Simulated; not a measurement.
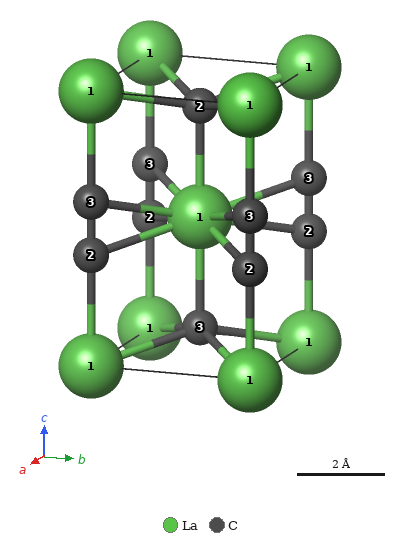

**Figure 1.** The input geometry (ball-and-stick view of the cell 2 times as large as that of the calculation, set on its symmetry axes, seen slightly off an axis; atoms are numbered from 1 in the order of the input).

Single-point calculation, with input and output: LaC2

The run: single-point calculation of LaC2 (I4/mmm, 3 atoms in the cell). Method and program: DFT PBE, scalar-relativistic, plane waves, PAW, no spin polarisation.

The structure derives from an entry of the Crystallography Open Database. Figures and captions count atoms from 1; the log counts them from 0 in places.

### Log
```
La: projections on atomic orbitals take those of the free atom [Kr 4d10] 4f0 5s2 5p6 5d1 6s2, of charge +0.00 (hamiltonian.pseudopotentials.projection_atoms); the dataset's partial waves leave at most 1.9e-5 of an orbital's norm unspanned inside its sphere
scf.n_extra_bands = 6 over 10 filled bands (N_el = 19.0): the run solves 16 bands
Engine: dft, aarch64-unknown-linux-gnu
Pseudopotentials: kind: paw
Pseudopotential: La, paw, valence charge 11, recommended cutoff 420 eV (normal), La.paw
Pseudopotential: C, paw, valence charge 4, recommended cutoff 420 eV (normal), C.paw
Functional definition: PBE
  parameter kappa = 0.804
  parameter beta = 0.06672455060314922
  exchange = pbe_x(kappa = kappa, mu = beta*pi^2/3)
  correlation = pbe_c(beta = beta)
Crystal: 3 atoms, lattice volume = 50.855 Å³
Basis set: ecut = 420 eV, 1007 PW (Γ), exchange–correlation on 54×54×60 points (8 copies of the dense FFT grid, shifted against one another)
Bands: 16, of which v1, the nominal top of the filled ones, is band 10 counted from 1 (9 counted from 0)
Symmetry: 16 space group operations
Space group: I4/mmm (ITA 139), of the structure as read, at distance tolerance 3.7e-5 Å
k-points: 102 of 1000
Non-local potential: La, projectors of the file, l = 0: 3, l = 1: 2, l = 2: 2, l = 3: 3
Non-local potential: C, projectors of the file, l = 0: 2, l = 1: 2, l = 2: 1
PAW form: soft (Blöchl's): semilocal exchange-correlation on the pseudo side does not see the compensation charge
PAW one-centre angular grid: La, 590 points (default); XC on 64 Gauss nodes
PAW one-centre angular grid: C, 110 points (default); XC on 64 Gauss nodes
Initial density: read from a saved state, or passed on in memory by an earlier SCF of this step, an earlier step, the calling program or the single point that the run made first
Stability of the state it starts from, as read at its close in the unpolarized treatment: not read negative (Ritz values of 1 − χ₀K, real part plus size of imaginary part, from 0.96 to 2.4, by its mixing steps under the symmetry group of the SCF that read it)
Initial wavefunctions: pseudopotential atomic-orbital guess
Functional: x = pbe(κ = 0.804, μ = 0.2195149727645171), c = pbe(β = 0.06672455060314922)
iter 1 solved again at ethr=1.39e-7 eV; its pass at ethr=3.10e-3 eV (dr2=2.64e-5 eV) is discarded
SCF iter   1: F=—  HF=-6752.452216 eV  |F-HF|=—  |Δ(HF+E_count)|=         —  Δρ=6.26e-6  dr2=2.37e-8  ethr=1.39e-7  ⟨swp⟩=3.8  Hψ=12364  notcnv=0
preconditioner: auto → Kerker (q_TF=auto, 2.315 Å⁻¹)  [metal: Δε(μ)=0.024 eV  Ē_g=11.520 eV  σ=0.050 eV  W_gap=0.26  n_scr=14 (ndim 8)  ℏωp=21.5 eV  f_vac=0.000  D(μ)=1.64/eV (n_scr^D=14)]
SCF iter   2: F=-6752.452216 eV  HF=-6752.452216 eV  |F-HF|=4.79e-9  |Δ(HF+E_count)|=   6.90e-9  Δρ=4.36e-6  dr2=1.25e-8  ethr=1.25e-10  ⟨swp⟩=6.1  Hψ=6850  notcnv=0
SCF 1 converged in 2 iterations: F = -6752.452216 eV  dr2 = 1.25e-8
  greatest PAW one-centre occupation: 0.972 electrons in one spin orbital (limit 2), on the La atom at site 0 (counted from 0), in its partial waves of l = 0
SCF converged after 2 iterations
Free energy (F): -6752.452216 eV
Harris-Foulkes:  -6752.452216 eV  (|F-HF|=4.79e-9)
Internal energy: -6752.450165 eV  (E = F + TS)
E sigma→0 (E₀):  -6752.451191 eV
Entropy (-TS):   -0.002051 eV (-0.684 meV/atom)
Fermi energy:    10.495835 eV
--- Per-component energies (eV) ---
  E_band       = -27.952141
  E_kinetic    = 366.331595
  E_local      = -515.262757  (includes V_loc(G=0)·N_el)
  E_nonlocal   = 152.030596
  E_hartree    = 155.459585
  E_xc         = -234.568230
  E_vxc        = -265.278724  (∫ρ·V_xc dr)
  E_paw        = -5614.690698  (= ΣΔE_a)
  E_vpaw       = -76.691407  (= ΣTr[D̂ρ^β])
  E_aug_tail   = 0.000013  (compensation charges beyond the density's cutoff)
  E_ewald      = -1061.750269
  E_smearing   = -0.002051  (= −TS)
  E_closure    = -0.000000  (closes the sum)
  Σ components = -6752.452216   (vs F -6752.452216, Δ=0.00e0)
--- Forces (eV/Å), atoms counted from 1 ---
  atom   1  La     0.00000000    -0.00000000     0.00000000
  atom   2  C      0.00000000     0.00000000    -1.26219291
  atom   3  C      0.00000000     0.00000000     1.26219291
  max |Σ_I F_I| component: 3.47e-18 eV/Å
--- Band table (eV; the first three rows and the last of 102) ---
  k-point 0: bands = ["-22.0594", "-5.5921", "-5.5921", "-5.4394", "-4.4164", "5.5076", "5.6510", "7.1745", "7.1745", "10.4333", "10.4333", "11.0329", "12.3090", "12.9050", "12.9696", "12.9696"]
  k-point 1: bands = ["-22.0536", "-5.6073", "-5.6073", "-5.5764", "-4.3114", "4.6722", "6.7019", "7.1269", "7.1269", "10.7112", "10.7112", "10.8491", "12.4067", "12.8764", "12.9837", "12.9878"]
  k-point 2: bands = ["-22.0384", "-5.8216", "-5.6469", "-5.6469", "-4.1824", "4.2236", "7.0442", "7.0442", "7.6760", "10.4745", "11.4149", "11.4149", "12.5681", "12.8178", "12.8517", "13.0373"]
  k-point 101: bands = ["-21.9405", "-6.2132", "-6.1364", "-5.7708", "-4.2005", "4.4853", "6.8384", "6.9179", "8.0955", "9.6914", "10.8820", "12.6192", "12.6353", "12.8949", "12.9004", "13.0624"]
--- Band densities, each state counted as filled ---
  window                                       electrons  max residual (eV)  cut levels
  e_range: [-0.25, 0.25]                        0.520000             4.1e-4           0
  e_range: [-1.2, 0]                            0.866000             3.0e-6           0
  e_range: [0, 1.2]                             1.718000             4.9e-4           0
  e_range: [-6.65, -4.42]                       3.474000             2.3e-6           0
  e_range: [-4.42, -2.21]                       4.526000             2.4e-6           0
  e_range: [-14.94, -13.49]                     2.000000             1.4e-6           0
  e_range: [-17.53, -15.91]                     6.000000             2.1e-6           0
```

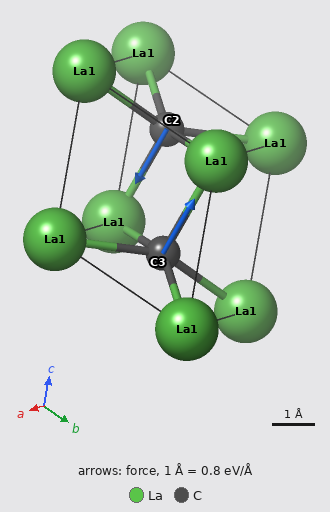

**Figure 2.** Forces on the atoms as blue arrows (ball-and-stick view of the cell of the calculation, seen slightly off an axis; atoms are numbered from 1 in the order of the input). The largest act on C2, C3 (1.26 eV/Å). The geometry is not a stationary point of this energy.

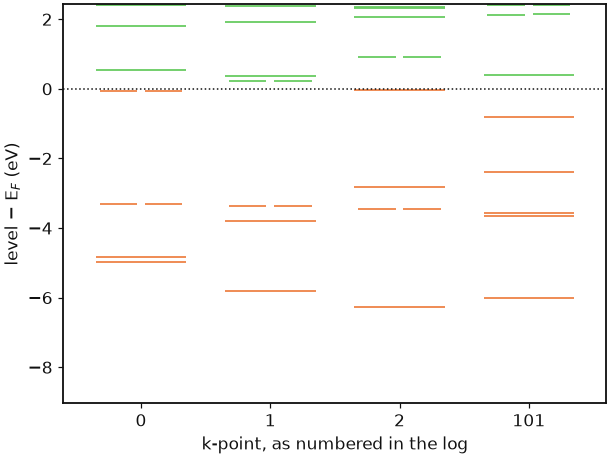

**Figure 3.** Kohn–Sham levels near the Fermi level (dotted) at the few k-points that the log prints; levels within 0.02 eV of each other stand side by side. The system is metallic on the full mesh.

This output came from the following input.

### Input file
```yaml
crystal:
  lattice:
    - [3.934, 0.0, 0.0]
    - [0.0, 3.934, 0.0]
    - [-1.967, -1.967, 3.286]
  atoms:
    - { symbol: La, position: [0.0, 0.0, 0.0] }
    - { symbol: C, position: [0.403, 0.403, 0.806] }
    - { symbol: C, position: [0.597, 0.597, 0.194] }
basis:
  ecutwfc: 420
  fft_grid_basis: typed
kpoints:
  mp_grid: { grid: [10, 10, 10] }
hamiltonian:
  xc: pbe
  pseudopotentials: { kind: paw }
scf:
  occupations: { method: gaussian, width: 0.05 }
  n_extra_bands: 6
output:
  forces: true
  stress: false
  eigenvalues: true
  bader: false
  write_density: false
  volumetric_format: npy
  band_densities:
    - { e_range: [-0.25, 0.25] }
    - { e_range: [-1.2, 0.0] }
    - { e_range: [0.0, 1.2] }
    - { e_range: [-6.65, -4.42] }
    - { e_range: [-4.42, -2.21] }
    - { e_range: [-14.94, -13.49] }
    - { e_range: [-17.53, -15.91] }
  dos:
    e_range: [-30, 8]
    de: 0.02
    method: { smearing: { sigma: 0.03, scheme: gaussian } }
    projected: { site_lists: { C: [C], La: [La] } }
checkpoint:
  read: start.run
  write: ck
  compress: false
  write_wavefunctions: false
  write_every: 100000
```

Launched with:
```bash
dft run input.yaml --threads 1 --pin off --max-ram 2560MiB --backend cpu --events-out ev --progress --plain --runs-dir out
```

### Summary

| quantity | value |
| --- | --- |
| outcome | converged |
| space group (tolerance 0.01 Å) | I4/mmm (139) |
| electrons treated | 19 |
| free energy | −6752.4522 eV |
| Fermi energy | 10.496 eV |
| gap on the k-point mesh | none (metallic) |
| largest force (length of the vector) | 1.262 eV/Å |
| hardware | 1 thread of Arm Neoverse N1, 98 GiB of memory available, shared host |
| wall time | 7.7 s |
| peak memory | 0.36 GiB |
